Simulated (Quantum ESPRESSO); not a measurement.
# The valence band of H3CF as photoemission sees it, part 8 of 8

Wanted: projected DOS of H3CF, weighted into photoemission and X-ray emission spectra, at several levels of theory.

Quantum ESPRESSO 7.5; DFT, PBE, plane waves, ultrasoft GBRV pseudopotentials, scalar-relativistic (the session's first sound run).

So far. Step 5 (The base run: bands): At this level the gap is 7.23 eV on the path. Step 6 (With LDA: self-consistent run): At this level the gap is 6.74 eV on the k-mesh of the self-consistent run, which can miss the band edges.

## (9) With LDA: bands

Level of this step: DFT, LDA, plane waves, ultrasoft GBRV pseudopotentials, scalar-relativistic (Quantum ESPRESSO).

The bands are solved at chosen points on the fixed potential.

Contents of bands.in:

```
&control
  calculation = 'bands'
  prefix = 'pes'
  outdir = './tmp'
  pseudo_dir = './pp'
  verbosity = 'high'
/
&system
  ibrav = 0
  nat = 20
  ntyp = 3
  ecutwfc = 40.0
  ecutrho = 200.0
  occupations = 'smearing'
  nbnd = 68
  smearing = 'fd'
  degauss = 0.00147
/
&electrons
  conv_thr = 1.2e-07
  mixing_beta = 0.5
  electron_maxstep = 120
  diago_full_acc = .true.
/
ATOMIC_SPECIES
F 18.9984 f_lda_v1.4.uspp.F.UPF
C 12.0110 c_lda_v1.2.uspp.F.UPF
H 1.0080 h_lda_v1.4.uspp.F.UPF
CELL_PARAMETERS angstrom
 3.959800000 0.000000000 0.000000000
 0.000000000 7.502300000 0.000000000
 -2.638778853 0.000000000 6.300296375
ATOMIC_POSITIONS crystal
F 0.679800000 0.689700000 0.692300000
F 0.320200000 0.189700000 0.807700000
F 0.320200000 0.310300000 0.307700000
F 0.679800000 0.810300000 0.192300000
C 0.875700000 0.849900000 0.731000000
C 0.124300000 0.349900000 0.769000000
C 0.124300000 0.150100000 0.269000000
C 0.875700000 0.650100000 0.231000000
H 0.732400000 0.940600000 0.791400000
H 0.267600000 0.440600000 0.708600000
H 0.267600000 0.059400000 0.208600000
H 0.732400000 0.559400000 0.291400000
H 0.885000000 0.901300000 0.587600000
H 0.115000000 0.401300000 0.912400000
H 0.115000000 0.098700000 0.412400000
H 0.885000000 0.598700000 0.087600000
H 0.147100000 0.828600000 0.849500000
H 0.852900000 0.328600000 0.650500000
H 0.852900000 0.171400000 0.150500000
H 0.147100000 0.671400000 0.349500000
K_POINTS crystal
55
 0.00000000 0.00000000 0.00000000 1
 0.00000000 0.08333333 0.00000000 1
 0.00000000 0.16666667 0.00000000 1
 0.00000000 0.25000000 0.00000000 1
 0.00000000 0.33333333 0.00000000 1
 0.00000000 0.41666667 0.00000000 1
 ! [... 47 more points ...]
 -0.50000000 0.08333333 0.00000000 1
 -0.50000000 0.00000000 0.00000000 1
```

On the command line:

```sh
$ OMP_NUM_THREADS=1 mpirun -n 4 pw.x -nk 4 -in bands.in > bands.out
```

The program printed:

```text
[banner, memory and clock lines left out]
Program PWSCF v.7.5 starts

          URL

     Atomic positions and unit cell read from directory:
     ./tmp/pes.save/

     Message from routine setup:
     using ibrav=0 with symmetry is DISCOURAGED, use correct ibrav instead

     G-vector sticks info

     bravais-lattice index     =            0
     lattice parameter (alat)  =       7.4829  a.u.
     unit-cell volume          =    1263.0637 (a.u.)^3
     number of atoms/cell      =           20
     number of atomic types    =            3
     number of electrons       =        56.00
     number of Kohn-Sham states=           68
     kinetic-energy cutoff     =      40.0000  Ry
     charge density cutoff     =     200.0000  Ry
     Exchange-correlation=  SLA  PZ   NOGX NOGC
                           (   1   1   0   0   0   0   0)

     celldm(1)=   7.482938  celldm(2)=   0.000000  celldm(3)=   0.000000
     celldm(4)=   0.000000  celldm(5)=   0.000000  celldm(6)=   0.000000

     crystal axes: (cart. coord. in units of alat)
               a(1) = (   1.000000   0.000000   0.000000 )
               a(2) = (   0.000000   1.894616   0.000000 )
               a(3) = (  -0.666392   0.000000   1.591064 )

     reciprocal axes: (cart. coord. in units 2 pi/alat)
               b(1) = (  1.000000 -0.000000  0.418834 )
               b(2) = (  0.000000  0.527811 -0.000000 )
               b(3) = (  0.000000  0.000000  0.628510 )

     PseudoPot. # 1 for F  read from file:
     ./pp/f_lda_v1.4.uspp.F.UPF
     Pseudo is Ultrasoft, Zval =  7.0
     Generated by new atomic code, or converted to UPF format
     Using radial grid of  799 points,  4 beta functions with:
                l(1) =   0
                l(2) =   0
                l(3) =   1
                l(4) =   1
     Q(r) pseudized with  8 coefficients,  rinner =    0.950   0.950   0.950

     PseudoPot. # 2 for C  read from file:
     ./pp/c_lda_v1.2.uspp.F.UPF
     Pseudo is Ultrasoft + core correction, Zval =  4.0
     Generated by new atomic code, or converted to UPF format
     Using radial grid of  721 points,  4 beta functions with:
                l(1) =   0
                l(2) =   0
                l(3) =   1
                l(4) =   1
     Q(r) pseudized with  8 coefficients,  rinner =    1.100   1.100   1.100

     PseudoPot. # 3 for H  read from file:
     ./pp/h_lda_v1.4.uspp.F.UPF
     Pseudo is Ultrasoft, Zval =  1.0
     Generated by new atomic code, or converted to UPF format
     Using radial grid of  615 points,  2 beta functions with:
                l(1) =   0
                l(2) =   0
     Q(r) pseudized with  8 coefficients,  rinner =    0.700

     atomic species   valence    mass     pseudopotential
     F                 7.00    18.99840     F ( 1.00)
     C                 4.00    12.01100     C ( 1.00)
     H                 1.00     1.00800     H ( 1.00)

      4 Sym. Ops., with inversion, found ( 2 have fractional translation)

                                    s                        frac. trans.

      isym =  1     identity

 cryst.   s( 1) = (     1          0          0      )
                  (     0          1          0      )
                  (     0          0          1      )

 cart.    s( 1) = (  1.0000000  0.0000000  0.0000000 )
                  (  0.0000000  1.0000000  0.0000000 )
                  (  0.0000000  0.0000000  1.0000000 )

      isym =  2     180 deg rotation - cart. axis [0,1,0]

 cryst.   s( 2) = (    -1          0          0      )    f =(  0.0000000 )
                  (     0          1          0      )       (  0.5000000 )
                  (     0          0         -1      )       ( -0.5000000 )

 cart.    s( 2) = ( -1.0000000  0.0000000 -0.0000000 )    f =(  0.3331960 )
                  (  0.0000000  1.0000000  0.0000000 )       (  0.9473079 )
                  (  0.0000000  0.0000000 -1.0000000 )       ( -0.7955321 )

      isym =  3     inversion

 cryst.   s( 3) = (    -1          0          0      )
                  (     0         -1          0      )
                  (     0          0         -1      )

 cart.    s( 3) = ( -1.0000000  0.0000000 -0.0000000 )
                  (  0.0000000 -1.0000000  0.0000000 )
                  (  0.0000000  0.0000000 -1.0000000 )

      isym =  4     inv. 180 deg rotation - cart. axis [0,1,0]

 cryst.   s( 4) = (     1          0          0      )    f =(  0.0000000 )
                  (     0         -1          0      )       (  0.5000000 )
                  (     0          0          1      )       ( -0.5000000 )

 cart.    s( 4) = (  1.0000000  0.0000000  0.0000000 )    f =(  0.3331960 )
                  (  0.0000000 -1.0000000  0.0000000 )       (  0.9473079 )
                  (  0.0000000  0.0000000  1.0000000 )       ( -0.7955321 )

   Cartesian axes

     site n.     atom                  positions (alat units)
         1        F      tau(   1) = (   0.2184569   1.3067166   1.1014938  )
         2        F      tau(   2) = (  -0.2180448   0.3594086   1.2851026  )
         3        F      tau(   3) = (   0.1151512   0.5878993   0.4895705  )
         4        F      tau(   4) = (   0.5516528   1.5352073   0.3059617  )
         5        C      tau(   5) = (   0.3885675   1.6102340   1.1630680  )
         6        C      tau(   6) = (  -0.3881554   0.6629261   1.2235284  )
         7        C      tau(   7) = (  -0.0549594   0.2843818   0.4279963  )
         8        C      tau(   8) = (   0.7217635   1.2316898   0.3675359  )
         9        H      tau(   9) = (   0.2050174   1.7820757   1.2591683  )
        10        H      tau(  10) = (  -0.2046053   0.8347678   1.1274282  )
        11        H      tau(  11) = (   0.1285906   0.1125402   0.3318960  )
        12        H      tau(  12) = (   0.5382134   1.0598481   0.4636361  )
        13        H      tau(  13) = (   0.4934281   1.7076173   0.9349094  )
        14        H      tau(  14) = (  -0.4930160   0.7603094   1.4516871  )
        15        H      tau(  15) = (  -0.1598200   0.1869986   0.6561549  )
        16        H      tau(  16) = (   0.8266241   1.1343065   0.1393772  )
        17        H      tau(  17) = (  -0.4190000   1.5698787   1.3516091  )
        18        H      tau(  18) = (   0.4194120   0.6225708   1.0349873  )
        19        H      tau(  19) = (   0.7526080   0.3247372   0.2394552  )
        20        H      tau(  20) = (  -0.0858040   1.2720451   0.5560770  )

   Crystallographic axes

     site n.     atom                  positions (cryst. coord.)
         1        F      tau(   1) = (  0.6798000  0.6897000  0.6923000  )
         2        F      tau(   2) = (  0.3202000  0.1897000  0.8077000  )
[...]
Computing kpt #:     8  of    14 on this pool

     Computing kpt #:     9  of    14 on this pool

     Computing kpt #:    10  of    14 on this pool

     Computing kpt #:    11  of    14 on this pool

     Computing kpt #:    12  of    14 on this pool

     Computing kpt #:    13  of    14 on this pool

     Computing kpt #:    14  of    14 on this pool

     ethr =  2.14E-10,  avg # of iterations = 30.5

     End of band structure calculation

          k = 0.0000 0.0000 0.0000 (  5411 PWs)   bands (ev):

   -24.9366 -24.9095 -24.8786 -24.8634 -12.6830 -12.4228 -12.2982 -12.1766
    -7.9422  -7.8029  -7.5586  -7.2830  -7.1186  -6.9969  -6.6941  -6.6644
    -6.5708  -6.5385  -6.4388  -6.3547  -4.1136  -3.6690  -3.4446  -3.3786
    -3.3704  -3.0883  -3.0520  -2.9720   4.0024   4.0896   4.3819   6.0980
     6.8848   7.2845   7.3911   7.5811   7.5858   7.6907   8.5301   8.9931
     9.0195   9.5078   9.8814  10.3792  10.6030  10.7343  10.9500  11.2849
    12.0170  12.3940  12.8316  13.1072  13.7900  14.0028  14.2435  14.2933
    14.3827  14.7598  15.2805  15.7759  16.1245  16.5327  16.8209  16.9373
    17.4178  17.5306  18.0636  18.0884

          k = 0.0000 0.0440 0.0000 (  5415 PWs)   bands (ev):

   -24.9361 -24.9100 -24.8784 -24.8636 -12.6771 -12.4190 -12.3055 -12.1811
    -7.9306  -7.7962  -7.5506  -7.2935  -7.1440  -7.0023  -6.6913  -6.6638
    -6.5609  -6.5355  -6.4364  -6.3553  -4.1043  -3.6709  -3.4566  -3.3845
    -3.3639  -3.0938  -3.0477  -2.9718   3.9970   4.0447   4.4592   6.0814
     6.8876   7.2429   7.3304   7.5625   7.6605   7.7516   8.5470   9.0010
     9.0287   9.5082   9.8529  10.3341  10.5617  10.7586  10.9789  11.2410
    11.9794  12.4465  12.7895  13.1550  13.7867  13.8987  14.2980  14.4016
    14.4179  14.7546  15.3228  15.7980  16.0884  16.4440  16.8987  16.9573
    17.4053  17.4447  18.0743  18.1028

          k = 0.0000 0.0880 0.0000 (  5407 PWs)   bands (ev):

[...]
17.2981  17.3996  18.0564  18.0633

          k = 0.0000 0.1320 0.0000 (  5385 PWs)   bands (ev):

[...]
17.2034  17.4331  17.8698  18.0884

          k = 0.0000 0.1759 0.0000 (  5384 PWs)   bands (ev):

[...]
17.2318  17.4518  17.6729  17.9804

          k = 0.0000 0.2199 0.0000 (  5406 PWs)   bands (ev):

[...]
17.3369  17.4405  17.5984  17.8501

          k = 0.0000 0.2639 0.0000 (  5408 PWs)   bands (ev):

[...]
17.4099  17.4099  17.6810  17.6810

          k = 0.0000 0.2639 0.0524 (  5416 PWs)   bands (ev):

[...]
17.4915  17.4915  17.6081  17.6081

          k = 0.0000 0.2639 0.1048 (  5414 PWs)   bands (ev):

[...]
17.5102  17.5102  17.6398  17.6398

          k = 0.0000 0.2639 0.1571 (  5414 PWs)   bands (ev):

[...]
17.5484  17.5484  17.8688  17.8688

          k = 0.0000 0.2639 0.2095 (  5408 PWs)   bands (ev):

[...]
17.5870  17.5870  18.2626  18.2626

          k = 0.0000 0.2639 0.2619 (  5416 PWs)   bands (ev):

[...]
17.5080  17.5080  18.5742  18.5742

          k = 0.0000 0.2639 0.3143 (  5436 PWs)   bands (ev):

[...]
17.4128  17.4128  18.5083  18.5083

          k = 0.0000 0.2199 0.3143 (  5426 PWs)   bands (ev):

[...]
17.4570  17.4570  18.4149  18.4149

          k = 0.0000 0.1759 0.3143 (  5410 PWs)   bands (ev):

[...]
17.5153  17.5153  18.2911  18.2911

          k = 0.0000 0.1320 0.3143 (  5402 PWs)   bands (ev):

[...]
17.4772  17.4772  18.2634  18.2634

          k = 0.0000 0.0880 0.3143 (  5394 PWs)   bands (ev):

[...]
k = 0.0000 0.0440 0.3143 (  5400 PWs)   bands (ev):

[...]
k = 0.0000 0.0000 0.3143 (  5392 PWs)   bands (ev):

[...]
k = 0.0000 0.0000 0.2619 (  5420 PWs)   bands (ev):

[...]
k = 0.0000 0.0000 0.2095 (  5409 PWs)   bands (ev):

[...]
k = 0.0000 0.0000 0.1571 (  5412 PWs)   bands (ev):

[...]
k = 0.0000 0.0000 0.1048 (  5416 PWs)   bands (ev):

[...]
k = 0.0000 0.0000 0.0524 (  5428 PWs)   bands (ev):

[...]
k = 0.0000 0.0000 0.0000 (  5411 PWs)   bands (ev):

[...]
k =-0.0833 0.0000 0.0175 (  5410 PWs)   bands (ev):

[...]
k =-0.1667 0.0000 0.0349 (  5401 PWs)   bands (ev):

[...]
k =-0.2500 0.0000 0.0524 (  5390 PWs)   bands (ev):

[...]
k =-0.3333 0.0000 0.0699 (  5405 PWs)   bands (ev):

[...]
k =-0.4167 0.0000 0.0874 (  5389 PWs)   bands (ev):

[...]
k =-0.5000 0.0000 0.1048 (  5402 PWs)   bands (ev):

[...]
k =-0.5000 0.0440 0.1048 (  5392 PWs)   bands (ev):

[...]
k =-0.5000 0.0880 0.1048 (  5394 PWs)   bands (ev):

[...]
k =-0.5000 0.1320 0.1048 (  5382 PWs)   bands (ev):

[...]
k =-0.5000 0.1759 0.1048 (  5386 PWs)   bands (ev):

[...]
k =-0.5000 0.2199 0.1048 (  5378 PWs)   bands (ev):

[...]
k =-0.5000 0.2639 0.1048 (  5372 PWs)   bands (ev):

[...]
k =-0.4167 0.2639 0.0874 (  5386 PWs)   bands (ev):

[...]
k =-0.3333 0.2639 0.0699 (  5386 PWs)   bands (ev):

[...]
k =-0.2500 0.2639 0.0524 (  5404 PWs)   bands (ev):

[...]
k =-0.1667 0.2639 0.0349 (  5408 PWs)   bands (ev):

[...]
k =-0.0833 0.2639 0.0175 (  5412 PWs)   bands (ev):

[...]
k = 0.0000 0.2639 0.0000 (  5408 PWs)   bands (ev):

[...]
k =-0.0833 0.2639-0.0349 (  5410 PWs)   bands (ev):

[...]
k =-0.1667 0.2639-0.0698 (  5398 PWs)   bands (ev):

[...]
k =-0.2500 0.2639-0.1047 (  5398 PWs)   bands (ev):

[...]
k =-0.3333 0.2639-0.1396 (  5382 PWs)   bands (ev):

[...]
k =-0.4167 0.2639-0.1745 (  5364 PWs)   bands (ev):

[...]
18.1846  18.1846  18.8430  18.8430

          k =-0.5000 0.2639-0.2094 (  5364 PWs)   bands (ev):

[...]
18.1732  18.1732  18.8771  18.8771

          k =-0.5000 0.2199-0.2094 (  5364 PWs)   bands (ev):

[...]
18.0349  18.3509  18.7769  18.9232

          k =-0.5000 0.1759-0.2094 (  5368 PWs)   bands (ev):

[...]
17.9786  18.5510  18.7297  18.9449

          k =-0.5000 0.1320-0.2094 (  5366 PWs)   bands (ev):

[...]
18.0528  18.6006  18.7109  19.1241

          k =-0.5000 0.0880-0.2094 (  5384 PWs)   bands (ev):

[...]
18.2050  18.4710  18.7970  18.9263

          k =-0.5000 0.0440-0.2094 (  5378 PWs)   bands (ev):

[...]
18.2301  18.5177  18.6750  18.9091

          k =-0.5000 0.0000-0.2094 (  5376 PWs)   bands (ev):

   -24.9001 -24.8981 -24.8717 -24.8660 -12.4232 -12.3609 -12.3245 -12.2500
    -7.6710  -7.6533  -7.6357  -7.6188  -7.3093  -7.0636  -6.9220  -6.9140
    -6.7418  -6.7111  -6.5219  -6.4764  -3.9375  -3.6339  -3.6182  -3.3165
    -3.2804  -3.1712  -3.1469  -3.1050   4.3391   4.7650   5.6648   5.9871
     6.0719   7.0966   7.3438   7.4556   7.8772   7.8781   8.0311   8.0787
     8.6508   8.6593   9.2097   9.4681  10.7356  11.1995  11.3364  11.6072
    13.1203  13.1235  13.5284  13.5966  13.6151  13.6858  14.3256  14.5975
    15.1352  15.4832  15.5634  15.9431  16.8868  16.9495  17.2878  17.8026
    18.1642  18.6029  18.7151  18.8022

     XML data file, pseudopotentials, collected wavefunctions

                                        0.00s GPU  (     460 calls)

[... further rows ...]
```

Elapsed: 43 s, on 4 MPI ranks of Intel Xeon Platinum 8488C (Sapphire Rapids), shared host; 2.8 min of CPU time.

Numbers from this step:

| Item | Value |
| --- | --- |
| gap on the path | 6.786 eV |
| least direct gap on the path | 6.839 eV |
| valence top on path | 3.00e-4 eV |

The electronic bands at the labelled points (eV, zero at the valence-band maximum; v1 is the highest filled band, c1 the lowest empty one):

```tsv
point	v4	v3	v2	v1
Γ	-0.40	-0.12	-0.08	0.00
Z	-0.27	-0.27	-0.01	-0.01
D	-0.37	-0.37	-0.32	-0.32
B	-0.35	-0.35	-0.22	-0.22
Γ	-0.40	-0.12	-0.08	0.00
A	-0.37	-0.37	-0.24	-0.24
E	-0.32	-0.32	-0.25	-0.25
Z	-0.27	-0.27	-0.01	-0.01
C2	-0.23	-0.23	-0.07	-0.07
Y2	-0.31	-0.20	-0.17	-0.13
```

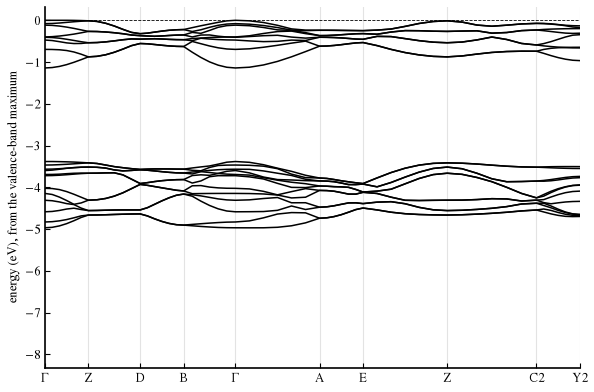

Electronic bands along the path.

The two runs compared:

```tsv
quantity	this run	base run	difference
gap on the path (eV)	6.7862	7.2258	-0.440
least direct gap on the path (eV)	6.8392	7.2749	-0.436
```

The two runs differ clearly in the gap on the path: 6.79 eV against 7.23 eV.

At this level the gap is 6.79 eV on the path.

## (10) Other settings: self-consistent run

The geometry of step 2 again, with the cutoff, the density grid and the solver changed.

This step: DFT, PBE, plane waves, ultrasoft GBRV pseudopotentials, scalar-relativistic; changed: ecutwfc = 50, diagonalization = "ppcg" (Quantum ESPRESSO 7.5).

Other settings are tried.

Contents of scf.in:

```
&control
  calculation = 'scf'
  prefix = 'pes'
  outdir = './tmp'
  pseudo_dir = './pp'
  tprnfor = .true.
  tstress = .true.
/
&system
  ibrav = 0
  nat = 20
  ntyp = 3
  ecutwfc = 50.0
  ecutrho = 250.0
  occupations = 'smearing'
  nbnd = 68
  smearing = 'fd'
  degauss = 0.00147
/
&electrons
  conv_thr = 1.2e-07
  mixing_beta = 0.5
  electron_maxstep = 120
  diagonalization = 'ppcg'
/
ATOMIC_SPECIES
F 18.9984 f_pbe_v1.4.uspp.F.UPF
C 12.0110 c_pbe_v1.2.uspp.F.UPF
H 1.0080 h_pbe_v1.4.uspp.F.UPF
CELL_PARAMETERS angstrom
 3.959800000 0.000000000 0.000000000
 0.000000000 7.502300000 0.000000000
 -2.638778853 0.000000000 6.300296375
ATOMIC_POSITIONS crystal
F 0.679800000 0.689700000 0.692300000
F 0.320200000 0.189700000 0.807700000
F 0.320200000 0.310300000 0.307700000
F 0.679800000 0.810300000 0.192300000
C 0.875700000 0.849900000 0.731000000
C 0.124300000 0.349900000 0.769000000
C 0.124300000 0.150100000 0.269000000
C 0.875700000 0.650100000 0.231000000
H 0.732400000 0.940600000 0.791400000
H 0.267600000 0.440600000 0.708600000
H 0.267600000 0.059400000 0.208600000
H 0.732400000 0.559400000 0.291400000
H 0.885000000 0.901300000 0.587600000
H 0.115000000 0.401300000 0.912400000
H 0.115000000 0.098700000 0.412400000
H 0.885000000 0.598700000 0.087600000
H 0.147100000 0.828600000 0.849500000
H 0.852900000 0.328600000 0.650500000
H 0.852900000 0.171400000 0.150500000
H 0.147100000 0.671400000 0.349500000
K_POINTS automatic
6 4 4 0 0 0
```

On the command line:

```sh
$ OMP_NUM_THREADS=1 mpirun -n 4 pw.x -nk 4 -in scf.in > scf.out
```

The program printed:

```text
[banner, memory and clock lines left out]
Program PWSCF v.7.5 starts

          URL

 %%%%%%%%%%%%%%%%%%%%%%%%%%%%%%%%%%%%%%%%%%%%%%%%%%%%%%%%%%%%%%%%%%%%%%%%%%%%%%
     Error in routine iosys (1):
     PPCG diagonalization not supported anymore (Dec. 2024)
 %%%%%%%%%%%%%%%%%%%%%%%%%%%%%%%%%%%%%%%%%%%%%%%%%%%%%%%%%%%%%%%%%%%%%%%%%%%%%%

     stopping ...
MPI_ABORT was invoked on rank 0 in communicator MPI_COMM_WORLD
  Errorcode: 1

NOTE: invoking MPI_ABORT causes Open MPI to kill all MPI processes.
You may or may not see output from other processes, depending on
exactly when Open MPI kills them.

"abort". This may have caused other processes in the application to be
terminated by signals sent by prterun (as reported here).
```

Wall time 0.72 s (4 MPI ranks).

The input was rejected at the start.

## (11) What came out

```
least gap on the mesh and the path                           : 7.19 eV
strongest listed peak within 13 eV of the zero, at 1486.7 eV : 0.3 eV binding, mostly F 2p
strongest listed peak within 13 eV of the zero, at 21.2 eV   : 0.3 eV binding, mostly F 2p
PBE                                                          : gap 7.19 eV, highest Al Kα peak within 13 eV at 0.3 eV (F 2p)
LDA                                                          : gap 6.75 eV, highest Al Kα peak within 13 eV at 9.4 eV (C 2s)
```

**Reading.** H3CF is an insulator or semiconductor at the base level (gap 7.19 eV), and its valence spectrum changes with photon energy as the shells' cross sections do. At 21.2 eV the valence spectrum has its highest listed peaks within 10.8 eV at 0.3 eV (F 2p) and 3.9 eV (mixed, C 2p leading). At 1486.7 eV the valence spectrum has its highest listed peaks within 13 eV at 0.3 eV (F 2p), 4.0 eV (F 2p) and 9.5 eV (mixed, C 2s leading), and the deeper F 2s line at 22.0 eV is higher still. The shell named is the one with most of the intensity, cross sections included, not always the one with most states there. In the main run, from 1486.7 eV towards hard X-rays the F 2s share grows by 17 points, as its cross section falls more slowly with photon energy than those of the shells it gains on. With LDA, the gap moves from 7.19 to 6.75 eV. With LDA, the gap on the path moves from 7.23 to 6.79 eV. At 21.2 eV the area is led by F 2p (46 %), at 5414.7 eV by F 2s (79 %), a shell that the model's window at 21.2 eV leaves out. Kohn–Sham levels aren't quasiparticle energies, so peak positions are approximate. Each run has its own recipe for the spectra (widths, photon energies, in some runs the light), so peak heights and places can differ between runs for that reason too. Semilocal Kohn–Sham gaps are too small as a rule.

[Logs are printed without paths, hosts, clocks, repeated set-up lines and the standing remarks that a program may print on its own settings, such as how far it seeks lower states.]

[Hosts, paths, dates, database ids (printed as entryN), source tags and the programs' standing remarks are cut or masked in the printed files.]

[Maps of the electrostatic potential energy from the unnamed code leave out the sawtooth potential of an applied field or a dipole correction, so their vacuum need not be flat; work functions include it.]

[Peak lists hold at most the 14 tallest peaks of each spectrum; further lines can be left out.]
